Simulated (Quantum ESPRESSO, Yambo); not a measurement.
A series of runs on ZnSe (Stilleite).

The structure is cubic, space group F-43m (No. 216). Conventional cell: a = 5.668 Å, b = 5.668 Å, c = 5.668 Å, α = 90.00°, β = 90.00°, γ = 90.00°. Zn has 4 Se at 2.45 Å nearest. Se has 4 Zn at 2.45 Å nearest. Farther neighbours and most contacts between anions are not listed.

```xyz
2
Lattice="0.0000 2.8338 2.8338 2.8338 0.0000 2.8338 2.8338 2.8338 0.0000" Properties=species:S:1:pos:R:3 pbc="T T T"
Zn    0.0000    0.0000    0.0000
Se    1.4169    1.4169    1.4169
```

The cell and positions come from the Crystallography Open Database and are kept as given unless a step says otherwise.

Binding of the lowest exciton below the direct gap on several meshes. The term is the screened Coulomb energy of one cell of the mesh. Program: Yambo 5.3.0.

| run | mesh cell's Coulomb term (eV) | binding (eV) |
| --- | --- | --- |
| 12×12×12 | 0.1398 | 0.123 |
| 10×10×10 | 0.1649 | 0.145 |
| 8×8×8 | 0.1966 | 0.172 |
| 6×6×6 | 0.2273 | 0.197 |

Q: Fit the values against the mesh cell's Coulomb term by a straight line and predict the withheld run, 4×4×4 (mesh cell's Coulomb term = 0.2166). How good is the prediction?

Least squares: the means are x = 0.1821 and y = 0.159 eV; Σ(x − x̄)(y − ȳ) = 0.003697 and Σ(x − x̄)² = 0.004341, so the slope is 0.8516.

binding: 0.004 +0.8516 x eV, with an r.m.s. residual of 0.000 eV. It predicts 0.189 eV; the run gave 0.185 eV, a miss of −0.004 eV, 5 % of the range of the series. The prediction is good.

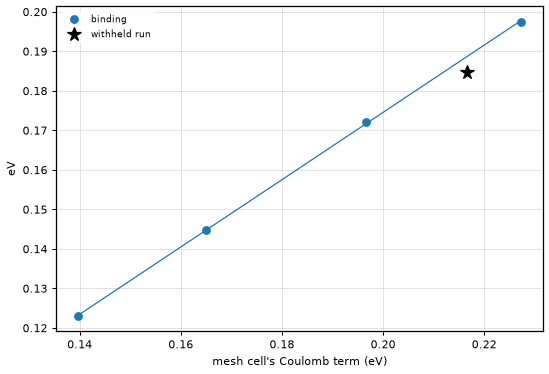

The fit and the withheld run.

The binding follows the mesh's own term while the mesh is too coarse to resolve the exciton, and levels off only beyond that, so no converged binding can be read from this line.

Limits: not at the basis limit; no spin-orbit coupling; coarse k mesh.

Wall times in the study that this comes from, which may hold more runs than are used here (PBE, ZnSe, 2 atoms, cutoff 104 Ry), all on 8 MPI ranks of Arm Neoverse V1, shared host:

| program | run | k-mesh | bands | wall time |
| --- | --- | --- | --- | --- |
| Quantum ESPRESSO's pw.x | SCF | 6×6×6 | – | 7.4 s |
| Quantum ESPRESSO's pw.x | states at fixed density | 6×6×6 | 32 | 2.5 s |
| Quantum ESPRESSO's pw.x | states at fixed density | 8×8×8 | 32 | 4.1 s |
| Quantum ESPRESSO's pw.x | states at fixed density | 10×10×10 | 32 | 5.8 s |
| Quantum ESPRESSO's pw.x | states at fixed density | 12×12×12 | 32 | 8.2 s |

Each time is that of one step. Some steps read the files of earlier runs, which need not all be listed here.

[Paths, hosts, dates, memory and timing lines, banners, echoed tables and standing remarks are left out of the program output.]

[Logs are printed without paths, hosts, clocks, repeated set-up lines and the standing remarks that a program may print on its own settings, such as how far it seeks lower states.]

[Runs of the session that timed out or met a known fault of the program may be left out.]

[Hosts, paths, dates, database ids (printed as entryN), source tags and the programs' standing remarks are cut or masked in the printed files.]

[This study's Quantum ESPRESSO runs used version 7.5.]
